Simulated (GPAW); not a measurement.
# Cost against accuracy in the optics of TePtSe (model structure)

Aim: to see which settings the spectrum of TePtSe (model structure) depends on, and what each costs. The cell was made here by substitution or stacking, whether or not such a phase is known. The cell given below was relaxed beforehand with the unnamed code.

Calculated with GPAW 26.7.0; DFT, LDA, plane-wave PAW (GPAW data sets), scalar-relativistic, RPA, optical limit.

### 1. The structure

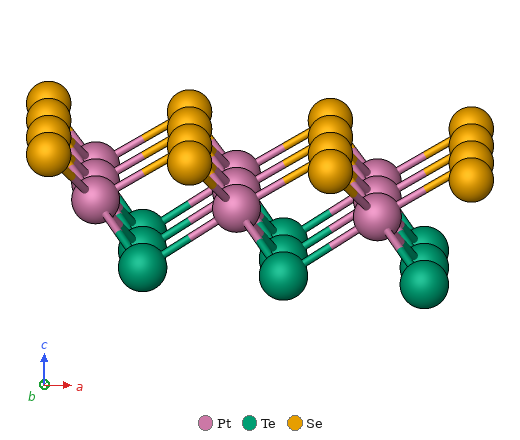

Start, viewed nearly edge on; platinum pink, tellurium teal, selenium orange. 3×3×1 cells are drawn. Bonds to atoms that aren't drawn are left out. Some periodic images of atoms are drawn too.

The cell holds 3 atoms: 1 Pt, 1 Te and 1 Se. Its edges and angles: a = 3.811 Å, b = 3.811 Å, c = 18.601 Å, α = 90.0°, β = 90.0°, γ = 120.0°. The Te of the upper face replaced by Se in a single layer of Te2Pt. Vacuum lies along c.

As a file:

```xyz
3
Lattice="3.8113 0.0000 0.0000 -1.9057 3.3007 0.0000 0.0000 0.0000 18.6005" Properties=species:S:1:pos:R:3
Pt    0.0000    2.2005    9.3641
Te    1.9057    1.1002    7.9690
Se   -1.9057    3.3007   10.6315
```

### 2. Bands for the response

At the fixed density, many empty bands are solved on the mesh of the response, since the spectrum sums over them.

This step: DFT, LDA, plane-wave PAW (GPAW data sets), scalar-relativistic, bands at fixed density (GPAW 26.7.0).

Contents of nscf.py:

```python
from ase.dft.bandgap import bandgap
from gpaw import GPAW, FermiDirac

calc = GPAW('gs.gpw').fixed_density(kpts={'size': (18, 18, 1), 'gamma': True}, nbands=39, convergence={'bands': 33},
                                    occupations=FermiDirac(0.001), txt='nscf.txt')
print('gap (eV)', bandgap(calc, output=None)[0])
print('direct gap (eV)', bandgap(calc, direct=True, output=None)[0])
calc.write('full.gpw', mode='all')
```

Started as:

```bash
> OMP_NUM_THREADS=1 python nscf.py
```

Numbers of over 12 decimals in the logs are rounded to 6 here.

The log of the run:

```text
Diagonalizing LCAO Hamiltonian
Converting LCAO to pw mode
convergence criteria:
- Maximum integral of absolute [eigenst]ate change: 4e-08 eV^2 / valence electron
maximum number of iterations: 150

SCF iterations
|iter     |      energy | eigst |  dens |
|iter:   1||             | +2.98 |       |
|iter:   2||             | +1.40 |       |
|iter:   3||             | +0.33 |       |
[...]
|iter:  13||             | -6.74 |       |
|iter:  14||             | -7.29 |       |
|iter:  15||             | -7.72c|       |
SCF steps: 15
  __  _  _
 | _ |_)|_||  |
 |__||  | ||/\| - 26.7.0

Versions:
  Python: 3.12.14
  ASE:    3.29.0
  Numpy:  2.5.5
  Scipy:  1.18.1
  Libxc:  7.0.0

Input parameters:
  mode=PW(ecut=450.000000),
  convergence={'bands': 33},
  gpts=array([20, 20, 96]),
  kpts=MonkhorstPack(size=(18, 18, 1), gamma=True),
  maxiter=150,
  nbands=39,
  occupations=Occupations(name='fermi-dirac', width=0.001, fixmagmom=False),
  parallel={},
  xc=XC(name='LDA')

--- standard output ---
gap (eV) 0.971850
direct gap (eV) 1.218613
```

It took 2.1 min on 1 thread of Arm Neoverse V2, shared host; peak memory 0.36 GiB.

This step gave:

```
gap on the k-mesh      : 0.9718 eV
direct gap on the mesh : 1.219 eV
```

### 3. Dielectric function, RPA

Transitions between filled and empty bands, summed over the zone, give the optical response, so mesh, band count and broadening shape it.

The induced potential is part of this response.

This step: DFT, LDA, plane-wave PAW (GPAW data sets), scalar-relativistic, RPA, optical limit (GPAW 26.7.0).

Contents of df.py:

```python
from gpaw.response.df import DielectricFunction

df = DielectricFunction('full.gpw', frequencies={'type': 'nonlinear', 'domega0': 0.03, 'omega2': 8},
                        ecut=80,
                        eta=0.1,
                        nbands=33,
                        truncation='2D',
                        txt='df.txt')
for direction in ['x', 'z']:
    df.get_polarizability(xc='RPA', direction=direction, filename=f'df_{direction}.csv')
```

Started as:

```bash
> OMP_NUM_THREADS=1 python df.py
```

The log of the run:

```text
Using integrator: PointIntegrator
NonLinearFrequencyDescriptor(from 0.000 to 66.562 eV, 500 points)
Nonperiodic BCs:  [False False  True]
Using integrator: PointIntegrator
NonLinearFrequencyDescriptor(from 0.000 to 66.562 eV, 500 points)
Nonperiodic BCs:  [False False  True]

Calculating chi0 body with:
    Ground state adapter containing:
    Number of spins: 1
    Number of kpoints: 324
    Number of irreducible kpoints: 37
    Number of completely occupied states: 14
    Number of partially occupied states: 14

    Linear response parametrization:
    q_c: [0.0, 0.0, 0.0]
[...]
Calculating chi0 optical extensions with:
    Ground state adapter containing:
    Number of spins: 1
    Number of kpoints: 324
    Number of irreducible kpoints: 37
    Number of completely occupied states: 14
    Number of partially occupied states: 14

    Linear response parametrization:
    Number of frequency points: 500
    Planewave cutoff: 80.0
    Number of bands: 33
    Number of planewaves: 381
    Broadening (eta): 0.1
Integrating chi0 head and wings.

Symmetries of q_c:
    Direct symmetries (Uq -> q): 6
    Indirect symmetries (TUq -> q): 6
In total 12 allowed symmetries.

37 groups of equivalent kpoints. 88.580247% reduction.

Integral kind: spectral function wings
```

It took 82 s on 1 thread; peak memory 3.6 GiB.

This step gave:

| Property | Result |
| --- | --- |
| static polarisability along x | 8.723 Å |

The absorbance of the free sheet, E ∥ x has structure finer than the step of the table below, so its rows give means over 0.5 eV, whole bins alone (the curve runs from 0 to 9.55 eV). Peaks (eV: height): 1.56: 13.1, 1.84: 11.8, 2.86: 10.8, 5.77: 15.5, 6.66: 15.2.

Sum at mesh points, not converged in k; values under the direct gap are tails of Lorentzian lines. Absorbance of the free sheet, E ∥ x against photon energy; means over each step:

```csv
photon energy (eV),"absorbance of the free sheet, E ∥ x (%)"
0.5,0.114
1.0,1.68
1.5,10.3
2.0,9.87
2.5,8.72
3.0,9.65
3.5,8.63
4.0,7.71
4.5,6.20
5.0,8.78
5.5,12.7
6.0,14.2
6.5,13.5
7.0,10.4
7.5,7.34
8.0,5.73
8.5,4.97
9.0,6.20
```

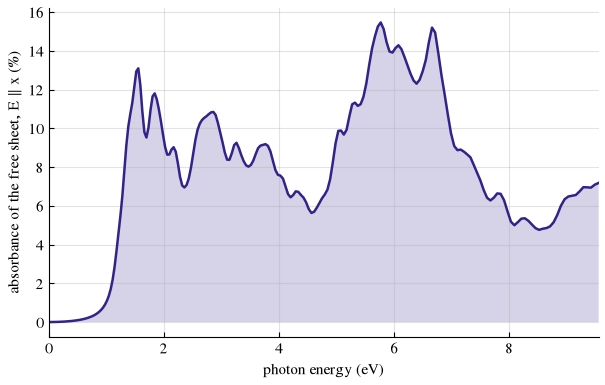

Absorbance of the free sheet, E ∥ x against photon energy.

### 4. Local-field cutoff, 15 eV

The size of the dielectric matrix is changed.

Contents of df.py:

```python
from gpaw.response.df import DielectricFunction

df = DielectricFunction('full.gpw', frequencies={'type': 'nonlinear', 'domega0': 0.03, 'omega2': 8},
                        ecut=15,
                        eta=0.1,
                        nbands=33,
                        truncation='2D',
                        txt='df.txt')
for direction in ['z']:
    df.get_polarizability(xc='RPA', direction=direction, filename=f'df_{direction}.csv')
```

Started as:

```bash
> OMP_NUM_THREADS=1 python df.py
```

The log of the run:

```text
Using integrator: PointIntegrator
NonLinearFrequencyDescriptor(from 0.000 to 66.562 eV, 500 points)
Nonperiodic BCs:  [False False  True]
Using integrator: PointIntegrator
NonLinearFrequencyDescriptor(from 0.000 to 66.562 eV, 500 points)
Nonperiodic BCs:  [False False  True]

Calculating chi0 body with:
    Ground state adapter containing:
    Number of spins: 1
    Number of kpoints: 324
    Number of irreducible kpoints: 37
    Number of completely occupied states: 14
    Number of partially occupied states: 14

    Linear response parametrization:
    q_c: [0.0, 0.0, 0.0]
[...]
Calculating chi0 optical extensions with:
    Ground state adapter containing:
    Number of spins: 1
    Number of kpoints: 324
    Number of irreducible kpoints: 37
    Number of completely occupied states: 14
    Number of partially occupied states: 14

    Linear response parametrization:
    Number of frequency points: 500
    Planewave cutoff: 15.0
    Number of bands: 33
    Number of planewaves: 29
    Broadening (eta): 0.1
Integrating chi0 head and wings.

Symmetries of q_c:
    Direct symmetries (Uq -> q): 6
    Indirect symmetries (TUq -> q): 6
In total 12 allowed symmetries.

37 groups of equivalent kpoints. 88.580247% reduction.

Integral kind: spectral function wings
```

Elapsed: 15 s, on 1 thread; peak memory 0.34 GiB.

The local-field cutoff is low, so local fields may not be converged.

The Im polarisability per area has structure finer than the step of the table below, so its rows give means over 0.5 eV, whole bins alone (the curve runs from 0 to 9.55 eV). Peaks (eV: height): base run 2.28: 0.0554, 3.89: 0.0648, 7.32: 0.140, 7.79: 0.138; local-field cutoff, 15 eV 2.28: 0.0596, 3.85: 0.0638, 7.32: 0.140, 7.79: 0.148.

The runs together. Im polarisability per area against photon energy; means over each step:

```csv
photon energy (eV),base run (Å),"local-field cutoff, 15 eV (Å)"
0.5,7.0e-4,7.4e-4
1.0,0.00227,0.00257
1.5,0.0105,0.0120
2.0,0.0331,0.0366
2.5,0.0487,0.0495
3.0,0.0303,0.0298
3.5,0.0360,0.0389
4.0,0.0550,0.0547
4.5,0.0409,0.0409
5.0,0.0686,0.0681
5.5,0.0909,0.0885
6.0,0.107,0.104
6.5,0.125,0.120
7.0,0.130,0.127
7.5,0.124,0.128
8.0,0.129,0.137
8.5,0.114,0.110
9.0,0.111,0.0988
```

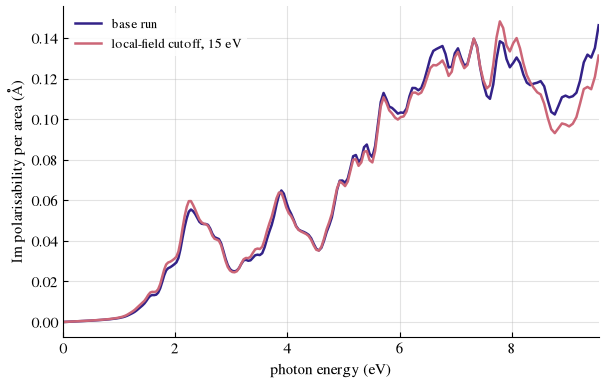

Im polarisability per area, plotted against photon energy.

### 5. Tetrahedron sum

Another way to do the sum over the zone.

Contents of df.py:

```python
from gpaw.response.df import DielectricFunction

df = DielectricFunction('full.gpw', frequencies={'type': 'nonlinear', 'domega0': 0.03, 'omega2': 8},
                        ecut=80,
                        eta=0.1,
                        nbands=33,
                        truncation='2D',
                        integrationmode='tetrahedron integration',
                        txt='df.txt')
for direction in ['x']:
    df.get_polarizability(xc='RPA', direction=direction, filename=f'df_{direction}.csv')
```

Started as:

```bash
> OMP_NUM_THREADS=1 python df.py
```

The log of the run:

```text
Using integrator: TetrahedronIntegrator
NonLinearFrequencyDescriptor(from 0.000 to 66.562 eV, 500 points)
Nonperiodic BCs:  [False False  True]
Using integrator: TetrahedronIntegrator
NonLinearFrequencyDescriptor(from 0.000 to 66.562 eV, 500 points)
Nonperiodic BCs:  [False False  True]

Calculating chi0 body with:
    Ground state adapter containing:
    Number of spins: 1
    Number of kpoints: 324
    Number of irreducible kpoints: 37
    Number of completely occupied states: 14
    Number of partially occupied states: 14

    Linear response parametrization:
[...]
37 groups of equivalent kpoints. 88.580247% reduction.

Calculating chi0 optical extensions with:
    Ground state adapter containing:
    Number of spins: 1
    Number of kpoints: 324
    Number of irreducible kpoints: 37
    Number of completely occupied states: 14
    Number of partially occupied states: 14

    Linear response parametrization:
    Number of frequency points: 500
    Planewave cutoff: 80.0
    Number of bands: 33
    Number of planewaves: 381
    Broadening (eta): 0.1
Integrating chi0 head and wings.

Symmetries of q_c:
    Direct symmetries (Uq -> q): 6
    Indirect symmetries (TUq -> q): 6
In total 12 allowed symmetries.

37 groups of equivalent kpoints. 88.580247% reduction.
```

Run time: 79 s. Hardware: 1 thread; peak memory 3.6 GiB.

Read-outs, printed or worked out from the files:

- static polarisability along x: 8.297 Å

The tetrahedron sum gives smoother curves; where it departs from the point sum, at least one of the two isn't converged on this mesh.

The absorbance of the free sheet has structure finer than the step of the table below, so its rows give means over 0.5 eV, whole bins alone (the curve runs from 0 to 9.55 eV). Peaks (eV: height): base run 1.56: 13.1, 1.84: 11.8, 2.86: 10.8, 5.77: 15.5, 6.66: 15.2; tetrahedron sum 1.56: 11.0, 2.70: 10.5, 5.82: 14.7.

The runs together. Table of absorbance of the free sheet by photon energy; means over each step:

```csv
photon energy (eV),base run (%),tetrahedron sum (%)
0.5,0.114,0.0978
1.0,1.68,1.28
1.5,10.3,9.50
2.0,9.87,9.84
2.5,8.72,9.17
3.0,9.65,9.95
3.5,8.63,9.47
4.0,7.71,7.22
4.5,6.20,5.96
5.0,8.78,8.97
5.5,12.7,12.8
6.0,14.2,14.2
6.5,13.5,13.0
7.0,10.4,9.87
7.5,7.34,7.64
8.0,5.73,6.14
8.5,4.97,5.23
9.0,6.20,6.22
```

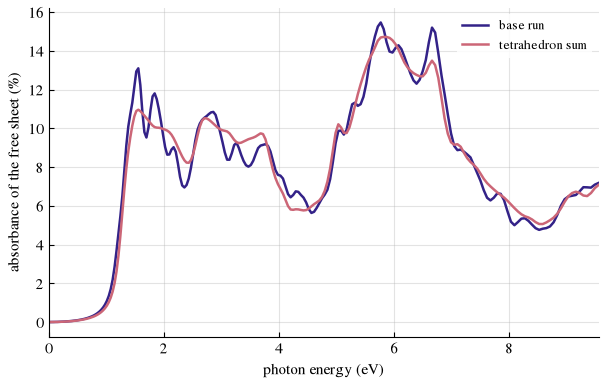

Absorbance of the free sheet, plotted against photon energy.

The static polarisability goes from 8.72 to 8.30 Å, at about the same cost with the bands' step included (this step alone took 79 s, against 82 s). The two runs hold different numbers of directions, so their times don't compare closely.

### 6. Scissors of 1 eV

The gap is opened by hand; the transitions move up and the static response falls.

df.py: that of step 5 with these lines changed.

```diff
@@ -7,3 +7,3 @@
                         truncation='2D',
-                        integrationmode='tetrahedron integration',
+                        eshift=1,
                         txt='df.txt')
```

Started as:

```bash
> OMP_NUM_THREADS=1 python df.py
```

The log of the run:

```text
Using integrator: PointIntegrator
NonLinearFrequencyDescriptor(from 0.000 to 66.562 eV, 500 points)
Nonperiodic BCs:  [False False  True]
Using integrator: PointIntegrator
NonLinearFrequencyDescriptor(from 0.000 to 66.562 eV, 500 points)
Nonperiodic BCs:  [False False  True]

Calculating chi0 body with:
    Ground state adapter containing:
    Number of spins: 1
    Number of kpoints: 324
    Number of irreducible kpoints: 37
    Number of completely occupied states: 14
    Number of partially occupied states: 14

    Linear response parametrization:
    q_c: [0.0, 0.0, 0.0]
[...]
Calculating chi0 optical extensions with:
    Ground state adapter containing:
    Number of spins: 1
    Number of kpoints: 324
    Number of irreducible kpoints: 37
    Number of completely occupied states: 14
    Number of partially occupied states: 14

    Linear response parametrization:
    Number of frequency points: 500
    Planewave cutoff: 80.0
    Number of bands: 33
    Number of planewaves: 381
    Broadening (eta): 0.1
Integrating chi0 head and wings.

Symmetries of q_c:
    Direct symmetries (Uq -> q): 6
    Indirect symmetries (TUq -> q): 6
In total 12 allowed symmetries.

37 groups of equivalent kpoints. 88.580247% reduction.

Integral kind: spectral function wings
```

Wall time 57 s (1 thread); peak memory 3.6 GiB.

Numbers from this step:

| Property | Result |
| --- | --- |
| static polarisability along x | 6.155 Å |
| strongest absorbance peak | 2.539 eV |
| peak absorbance | 20.00 % |

The absorbance of the free sheet has structure finer than the step of the table below, so its rows give means over 0.5 eV, whole bins alone (the curve runs from 0 to 9.55 eV). Peaks (eV: height): base run 1.56: 13.1, 1.84: 11.8, 2.86: 10.8, 5.77: 15.5, 6.66: 15.2; scissors of 1 eV 2.55: 20.0, 2.82: 17.3, 3.85: 14.4, 6.76: 17.8, 7.67: 17.2.

The runs together. Absorbance of the free sheet against photon energy; means over each step:

```csv
photon energy (eV),base run (%),scissors of 1 eV (%)
0.5,0.114,0.0225
1.0,1.68,0.108
1.5,10.3,0.403
2.0,9.87,3.22
2.5,8.72,16.2
3.0,9.65,14.3
3.5,8.63,12.0
4.0,7.71,12.8
4.5,6.20,11.1
5.0,8.78,9.67
5.5,12.7,7.63
6.0,14.2,10.5
6.5,13.5,14.8
7.0,10.4,16.3
7.5,7.34,15.4
8.0,5.73,11.8
8.5,4.97,8.32
9.0,6.20,6.48
```

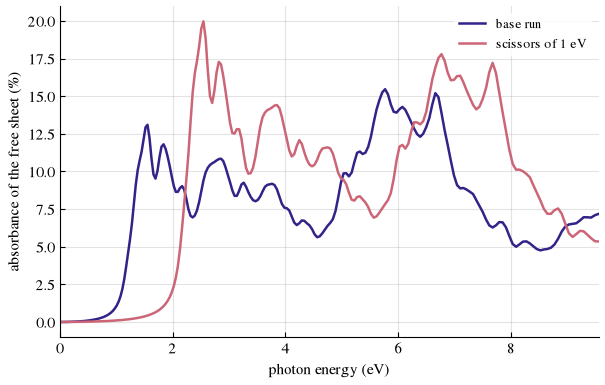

Absorbance of the free sheet, plotted against photon energy.

The static polarisability goes from 8.72 to 6.16 Å, at about the same cost with the bands' step included (this step alone took 57 s, against 82 s). The two runs hold different numbers of directions, so their times don't compare closely.

(Continued in part 2 of 2.)

[Machine, clock and banner lines and Python warnings are left out of the logs.]

[Logs are printed without paths, hosts, clocks, repeated set-up lines and the standing remarks that a program may print on its own settings, such as how far it seeks lower states.]

[Hosts, paths, dates, database ids (printed as entryN), source tags and the programs' standing remarks are cut or masked in the printed files.]
